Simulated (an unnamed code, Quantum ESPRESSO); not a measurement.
# GdB2 (P6/mmm): what goes wrong in a phonon run

Aim: a sound run on GdB2 (P6/mmm), then inputs with one fault each.

Calculated with Quantum ESPRESSO 7.5; DFT PBEsol, scalar-relativistic, plane waves, PseudoDojo norm-conserving, 4f in core pseudopotentials.

## 1. The starting structure

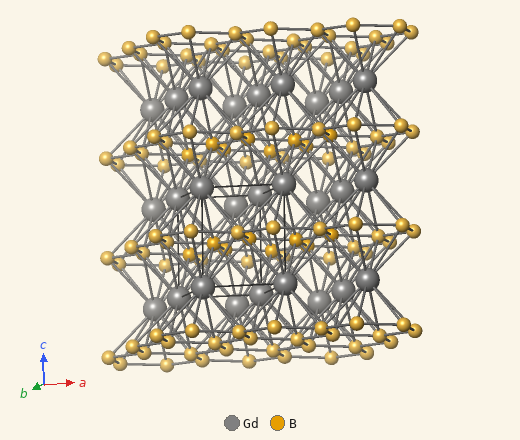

The starting structure, seen slightly off an axis (gadolinium grey, boron orange). 2×2×2 cells are drawn. Some periodic images of atoms are drawn too.

## 2. Self-consistent run for the response

Perturbation theory inherits every error of the wavefunctions, so the threshold is set near the limit of the arithmetic. Occupations are smeared.

File scf.in:

```
&CONTROL
  calculation = 'scf'
  prefix      = 'x'
  outdir      = './tmp'
  pseudo_dir  = './pseudo'
  tprnfor     = .true.
  tstress     = .true.
/
&SYSTEM
  ibrav       = 4
  celldm(1)   = 6.20334795
  celldm(3)   = 1.18721144
  nat         = 3
  ntyp        = 2
  ecutwfc     = 68.0
  input_dft   = 'pbesol'
  occupations = 'smearing'
  smearing    = 'mv'
  degauss     = 0.02
/
&ELECTRONS
  conv_thr         = 1.0d-12
  mixing_beta      = 0.7
  electron_maxstep = 100
/
ATOMIC_SPECIES
 Gd    157.2500  Gd.upf
 B      10.8100  B.upf
ATOMIC_POSITIONS crystal
 Gd     0.000000000   0.000000000   0.000000000
 B      0.333333333   0.666666667   0.500000000
 B      0.666666667   0.333333333   0.500000000
K_POINTS automatic
 12 12 8 0 0 0
```

Command:

```sh
> OMP_NUM_THREADS=1 mpirun -n 8 pw.x -nk 8 -in scf.in > scf.out
```

Log:

```text
[banners, grids, parts of the stress and lines that vanish by symmetry left out]
Program PWSCF v.7.5
     IMPORTANT: XC functional enforced from input :
     Exchange-correlation= PBESOL
                           (   1   4  10   8   0   0   0)
[...]
kinetic-energy cutoff     =      68.0000  Ry
     charge density cutoff     =     272.0000  Ry
     scf convergence threshold =      1.0E-12
[...]
Exchange-correlation= PBESOL
                           (   1   4  10   8   0   0   0)
[...]
24 Sym. Ops., with inversion, found
[...]
number of k points=    95  Marzari-Vanderbilt smearing, width (Ry)=  0.0200
[...]
c_bands:  1 eigenvalues not converged
[...]
End of self-consistent calculation
[...]
the Fermi energy is    12.5916 ev
!    total energy              =     -94.89400118 Ry
[...]
convergence has been achieved in  11 iterations
[...]
atom    1 type  1   force =     0.00000000   -0.00000000    0.00000000
     atom    2 type  2   force =    -0.00000000    0.00000000    0.00000000
     atom    3 type  2   force =    -0.00000000   -0.00000000   -0.00000000
     Total force =     0.000000     Total SCF correction =     0.000000
[...]
total   stress  (Ry/bohr**3)                   (kbar)     P=       -0.29
[...]
XML data file, charge density, pseudopotentials, collected wavefunctions

   JOB DONE.
```

It took 8.7 s on 8 MPI ranks of Arm Neoverse V2, shared host; 68 s of CPU time.

Read from the output:

```
volume per atom   : 12.12 Å³
pressure          : -0.02900 GPa
gap on the k-mesh : 0 eV
```

The cell stands at -0.029 GPa, close enough for phonons.

## 3. Zone-centre response

At q = 0 one unit cell holds all displacements; symmetry groups them into irreducible representations that are solved one by one. With smeared occupations no response to a homogeneous field can be asked.

File ph.in:

```
phonons
&INPUTPH
  prefix       = 'x'
  outdir       = './tmp'
  fildyn       = 'g.dyn'
  tr2_ph       = 1.0d-18
  alpha_mix(1) = 0.4
  nmix_ph      = 8
/
0.000000000 0.000000000 0.000000000
```

Command:

```sh
> OMP_NUM_THREADS=1 mpirun -n 8 ph.x -nk 8 -in ph.in > ph.out
```

Log:

```text
[banners, grids, parts of the stress and lines that vanish by symmetry left out]
[banner, memory and clock lines left out]
Program PHONON v.7.5

     ./tmp/x.save/

     IMPORTANT: XC functional enforced from input :
     Exchange-correlation= PBESOL
                           (   1   4  10   8   0   0   0)
     Any further DFT definition will be discarded
     Please, verify this is what you really want

     G-vector sticks info

     Reading collected, re-writing distributed wavefunctions in ./tmp/

     Number and degeneracy of irreps per q-point
       N         xq(1)         xq(2)         xq(3)   N irreps
       1   0.000000000   0.000000000   0.000000000       6
        1   2   1   1   2   2

     Calculation of q =    0.0000000   0.0000000   0.0000000

     phonons

     bravais-lattice index     =            4
     lattice parameter (alat)  =       6.2033  a.u.
     unit-cell volume          =     245.4354 (a.u.)^3
     number of atoms/cell      =            3
     number of atomic types    =            2
     kinetic-energy cut-off    =      68.0000  Ry
     charge density cut-off    =     272.0000  Ry
     convergence threshold     =      1.0E-18
     beta                      =       0.4000
     number of iterations used =            8
     Exchange-correlation= PBESOL
                           (   1   4  10   8   0   0   0)

     celldm(1)=    6.20335  celldm(2)=    0.00000  celldm(3)=    1.18721
     celldm(4)=    0.00000  celldm(5)=    0.00000  celldm(6)=    0.00000

     crystal axes: (cart. coord. in units of alat)
               a(1) = (  1.0000  0.0000  0.0000 )
               a(2) = ( -0.5000  0.8660  0.0000 )
               a(3) = (  0.0000  0.0000  1.1872 )

     reciprocal axes: (cart. coord. in units 2 pi/alat)
               b(1) = (  1.0000  0.5774 -0.0000 )
               b(2) = (  0.0000  1.1547  0.0000 )
               b(3) = (  0.0000 -0.0000  0.8423 )

     Atoms inside the unit cell:

     Cartesian axes

     site n.  atom      mass           positions (alat units)
        1  Gd    157.2500   tau(    1) = (    0.00000    0.00000    0.00000  )
        2  B      10.8100   tau(    2) = (   -0.00000    0.57735    0.59361  )
        3  B      10.8100   tau(    3) = (    0.50000    0.28868    0.59361  )

     Computing dynamical matrix for
                    q = (   0.0000000   0.0000000   0.0000000 )

     25 Sym.Ops. (with q -> -q+G )

     G cutoff =  265.1316  (  18567 G-vectors)     FFT grid: ( 36, 36, 40)

     number of k points=    95  Marzari-Vanderbilt smearing, width (Ry)=  0.0200
                       cart. coord. in units 2pi/alat
        k(    1) = (   0.0000000   0.0000000   0.0000000), wk =   0.0017361
        k(    2) = (   0.0000000   0.0000000   0.1052887), wk =   0.0034722
        k(    3) = (   0.0000000   0.0000000   0.2105775), wk =   0.0034722
        [... further k-points left out ...]

     PseudoPot. # 1 for Gd read from file:
     ./pseudo/Gd.upf
     Pseudo is Norm-conserving + core correction, Zval = 11.0
     Using radial grid of 1776 points,  7 beta functions with:
                l(1) =   0
                l(2) =   0
                l(3) =   1
                l(4) =   1
                l(5) =   2
                l(6) =   2
                l(7) =   3

     PseudoPot. # 2 for B  read from file:
     ./pseudo/B.upf
     Pseudo is Norm-conserving + core correction, Zval =  3.0
     Using radial grid of 1534 points,  4 beta functions with:
                l(1) =   0
                l(2) =   0
                l(3) =   1
                l(4) =   1

     Mode symmetry, D_6h(6/mmm) point group:

     Atomic displacements:
     There are    6 irreducible representations

     Representation     1      1 modes -  To be done

     Representation     2      2 modes -  To be done

     Representation     3      1 modes -  To be done

     Representation     4      1 modes -  To be done

     Representation     5      2 modes -  To be done

     Representation     6      2 modes -  To be done

     Alpha used in Ewald sum =   2.7000

     Representation #   1 mode #   1

     Self-consistent Calculation
      thresh= 1.000E-02 alpha_mix =  0.400 |ddv_scf|^2 =  5.881E-08
      thresh= 2.425E-05 alpha_mix =  0.400 |ddv_scf|^2 =  1.223E-08
      thresh= 1.106E-05 alpha_mix =  0.400 |ddv_scf|^2 =  1.787E-10
      thresh= 1.337E-06 alpha_mix =  0.400 |ddv_scf|^2 =  4.910E-13
      thresh= 7.007E-08 alpha_mix =  0.400 |ddv_scf|^2 =  4.895E-14
      thresh= 2.213E-08 alpha_mix =  0.400 |ddv_scf|^2 =  1.716E-17
      thresh= 4.142E-10 alpha_mix =  0.400 |ddv_scf|^2 =  4.884E-18
      thresh= 2.210E-10 alpha_mix =  0.400 |ddv_scf|^2 =  2.770E-21

     End of self-consistent calculation

     Convergence has been achieved

     Representation #   2 modes #   2   3

     Self-consistent Calculation
      thresh= 1.000E-02 alpha_mix =  0.400 |ddv_scf|^2 =  1.491E-07
      thresh= 3.862E-05 alpha_mix =  0.400 |ddv_scf|^2 =  1.757E-08
      thresh= 1.325E-05 alpha_mix =  0.400 |ddv_scf|^2 =  1.132E-10
      thresh= 1.064E-06 alpha_mix =  0.400 |ddv_scf|^2 =  2.397E-12
      thresh= 1.548E-07 alpha_mix =  0.400 |ddv_scf|^2 =  2.568E-13
      thresh= 5.068E-08 alpha_mix =  0.400 |ddv_scf|^2 =  1.675E-15
[...]
End of self-consistent calculation

     Convergence has been achieved

     Representation #   3 mode #   4

     Self-consistent Calculation
[...]
End of self-consistent calculation

     Convergence has been achieved

     Representation #   4 mode #   5

     Self-consistent Calculation
[...]
End of self-consistent calculation

     Convergence has been achieved

     Representation #   5 modes #   6   7

     Self-consistent Calculation
[...]
End of self-consistent calculation

     Convergence has been achieved

     Representation #   6 modes #   8   9

     Self-consistent Calculation
[...]
thresh= 3.433E-05 alpha_mix =  0.400 |ddv_scf|^2 =  2.716E-09
      thresh= 5.211E-06 alpha_mix =  0.400 |ddv_scf|^2 =  5.049E-12
      thresh= 2.247E-07 alpha_mix =  0.400 |ddv_scf|^2 =  1.582E-12
      thresh= 1.258E-07 alpha_mix =  0.400 |ddv_scf|^2 =  3.118E-15
      thresh= 5.584E-09 alpha_mix =  0.400 |ddv_scf|^2 =  1.638E-16
      thresh= 1.280E-09 alpha_mix =  0.400 |ddv_scf|^2 =  2.177E-17
      thresh= 4.666E-10 alpha_mix =  0.400 |ddv_scf|^2 =  9.001E-20

     End of self-consistent calculation

     Convergence has been achieved

     Number of q in the star =    1
     List of q in the star:
          1   0.000000000   0.000000000   0.000000000

     Diagonalizing the dynamical matrix

     q = (    0.000000000   0.000000000   0.000000000 )

 **************************************************************************
     freq (    1) =      -0.089067 [THz] =      -2.970942 [cm-1]
     freq (    2) =      -0.089067 [THz] =      -2.970942 [cm-1]
     freq (    3) =      -0.086532 [THz] =      -2.886397 [cm-1]
     freq (    4) =       9.918663 [THz] =     330.850970 [cm-1]
     freq (    5) =       9.918663 [THz] =     330.850970 [cm-1]
     freq (    6) =      10.260129 [THz] =     342.241058 [cm-1]
     freq (    7) =      16.736174 [THz] =     558.258659 [cm-1]
     freq (    8) =      16.736174 [THz] =     558.258659 [cm-1]
     freq (    9) =      18.001881 [THz] =     600.478100 [cm-1]
 **************************************************************************

     Mode symmetry, D_6h(6/mmm) point group:

     freq (   1-   2) =         -3.0  [cm-1]   --> E_1u            I
     freq (   3-   3) =         -2.9  [cm-1]   --> A_2u            I
     freq (   4-   5) =        330.9  [cm-1]   --> E_1u            I
     freq (   6-   6) =        342.2  [cm-1]   --> A_2u            I
     freq (   7-   8) =        558.3  [cm-1]   --> E_2g            R
     freq (   9-   9) =        600.5  [cm-1]   --> B_1g
```

Wall time 1.9 min (8 MPI ranks); 15 min of CPU time.

Numbers from this step:

* largest acoustic frequency at the zone centre before the sum rule: -2.97 cm⁻¹
* highest optical zone-centre mode (no LO-TO term): 600.5 cm⁻¹
* lowest optical zone-centre mode: 330.9 cm⁻¹

The acoustic modes at Γ come out as far as 3.0 cm⁻¹ from zero, where they should vanish, a small numerical error.

## 4. Self-consistent run for the response: the stress asked of a hybrid functional under k-point pools

A fault is put into the input on purpose.

scf.in: that of step 2 with these lines changed.

```diff
@@ -15,3 +15,3 @@
   ecutwfc     = 68.0
-  input_dft   = 'pbesol'
+  input_dft   = 'pbe0'
   occupations = 'smearing'
@@ -21,5 +21,5 @@
 &ELECTRONS
-  conv_thr         = 1.0d-12
+  conv_thr         = 1.0d-10
   mixing_beta      = 0.7
-  electron_maxstep = 100
+  electron_maxstep = 60
 /
@@ -33,2 +33,2 @@
 K_POINTS automatic
- 12 12 8 0 0 0
+ 2 2 2 0 0 0
```

Command:

```sh
> OMP_NUM_THREADS=1 mpirun -n 8 pw.x -nk 4 -in scf.in > scf.out
```

Log:

```text
[banner, memory and clock lines left out]
Program PWSCF v.7.5

     IMPORTANT: XC functional enforced from input :
     Exchange-correlation= PBE0
                           (   6   4   8   4   0   0   0)
     EXX-fraction              =        0.25
     Any further DFT definition will be discarded
     Please, verify this is what you really want

     Message from routine setup :
     BEWARE: nonlinear core correction is not consistent with hybrid XC

 %%%%%%%%%%%%%%%%%%%%%%%%%%%%%%%%%%%%%%%%%%%%%%%%%%%%%%%%%%%%%%%%%%%%%%%%%%%%%%
     Error in routine setup (1):
     stress for hybrid functionals not available with pools
 %%%%%%%%%%%%%%%%%%%%%%%%%%%%%%%%%%%%%%%%%%%%%%%%%%%%%%%%%%%%%%%%%%%%%%%%%%%%%%

     stopping ...
[abort message of the MPI launcher left out]
[abort message of the MPI launcher left out]
```

The job ended after 0.57 s (8 MPI ranks).

The program refused the input: “Error in routine setup (1): stress for hybrid functionals not available with pools”.

The fault: the stress asked of a hybrid functional under k-point pools.

Without stress or pools pw.x would run, but ph.x has no response for exact exchange either; displaced cells are the way.

## 5. Ground state: Gamma-only wave functions

A fault is put into the input on purpose.

scf.in: that of step 4 with these lines changed.

```diff
@@ -15,3 +15,3 @@
   ecutwfc     = 68.0
-  input_dft   = 'pbe0'
+  input_dft   = 'pbesol'
   occupations = 'smearing'
@@ -32,3 +32,2 @@
  B      0.666666667   0.333333333   0.500000000
-K_POINTS automatic
- 2 2 2 0 0 0
+K_POINTS gamma
```

Command:

```sh
> OMP_NUM_THREADS=1 mpirun -n 8 pw.x -nk 1 -in scf.in > scf.out
```

Log:

```text
[banners, grids, parts of the stress and lines that vanish by symmetry left out]
[banner, memory and clock lines left out]
Program PWSCF v.7.5

[...]
Exchange-correlation= PBESOL
                           (   1   4  10   8   0   0   0)
[...]
kinetic-energy cutoff     =      68.0000  Ry
     charge density cutoff     =     272.0000  Ry
     scf convergence threshold =      1.0E-10
[...]
Exchange-correlation= PBESOL
                           (   1   4  10   8   0   0   0)
[...]
24 Sym. Ops., with inversion, found
[...]
number of k points=     1  Marzari-Vanderbilt smearing, width (Ry)=  0.0200
[...]
End of self-consistent calculation
[...]
the Fermi energy is    12.1037 ev
!    total energy              =     -94.17077990 Ry
[...]
convergence has been achieved in  16 iterations
[...]
atom    1 type  1   force =    -0.00000000   -0.00000000   -0.00000000
     atom    2 type  2   force =    -0.00000000   -0.00000000    0.00000000
     atom    3 type  2   force =     0.00000000    0.00000000   -0.00000000
     Total force =     0.000000     Total SCF correction =     0.000007
[...]
total   stress  (Ry/bohr**3)                   (kbar)     P=      373.85
[...]
XML data file, charge density, pseudopotentials, collected wavefunctions
```

Run time: 0.78 s. Hardware: 8 MPI ranks; 5.4 s of CPU time.

The run ended normally, but on settings that are not sound.

The fault: Gamma-only wave functions; the pressure is 37.38 GPa against -0.02900 GPa in the sound run.

ph.x needs complex wavefunctions on a k mesh.

## 6. Linear response at Γ: Gamma-only wave functions

The response is run on the faulty ground state of the step before.

It starts from a fresh copy of the ground state of step 5.

File ph.in:

```
phonons
&INPUTPH
  prefix       = 'x'
  outdir       = './tmp'
  fildyn       = 'b.dyn'
  tr2_ph       = 1.0d-18
  alpha_mix(1) = 0.4
  nmix_ph      = 8
  niter_ph     = 50
/
0.000000000 0.000000000 0.000000000
```

Command:

```sh
> OMP_NUM_THREADS=1 mpirun -n 8 ph.x -nk 1 -in ph.in > ph.out
```

Log:

```text
[banner, memory and clock lines left out]
Program PHONON v.7.5

     ./tmp/x.save/

     IMPORTANT: XC functional enforced from input :
     Exchange-correlation= PBESOL
                           (   1   4  10   8   0   0   0)
     Any further DFT definition will be discarded
     Please, verify this is what you really want

     Reading collected, re-writing distributed wavefunctions in ./tmp/

 %%%%%%%%%%%%%%%%%%%%%%%%%%%%%%%%%%%%%%%%%%%%%%%%%%%%%%%%%%%%%%%%%%%%%%%%%%%%%%
     Error in routine phq_readin (1):
     cannot start from pw.x data file using Gamma-point tricks
 %%%%%%%%%%%%%%%%%%%%%%%%%%%%%%%%%%%%%%%%%%%%%%%%%%%%%%%%%%%%%%%%%%%%%%%%%%%%%%

     stopping ...
[abort message of the MPI launcher left out]
[abort message of the MPI launcher left out]
```

Elapsed: 0.6 s, on 8 MPI ranks.

The program refused the input: “Error in routine phq_readin (1): cannot start from pw.x data file using Gamma-point tricks”.

The fault: Gamma-only wave functions.

ph.x needs complex wavefunctions on a k mesh.

## 7. Outcome

```yaml
the_stress_asked_of_a_hybrid_functional_under_k_point_pools_pw_x: refused: Error in routine setup (1): stress for hybrid functionals not available with pools
gamma_only_wave_functions_pw_x: ran to the end; the pressure is 37.38 GPa against -0.02900 GPa in the sound run
gamma_only_wave_functions_ph_x: refused: Error in routine phq_readin (1): cannot start from pw.x data file using Gamma-point tricks
```

In words: An error message ends the chain for the stress asked of a hybrid functional under k-point pools and Gamma-only wave functions.

[Host names and launcher messages were left out of these logs when they were recorded.]

[Logs are printed without paths, hosts, clocks, repeated set-up lines and the standing remarks that a program may print on its own settings, such as how far it seeks lower states.]

[Hosts, paths, dates, database ids (printed as entryN), source tags and the programs' standing remarks are cut or masked in the printed files.]
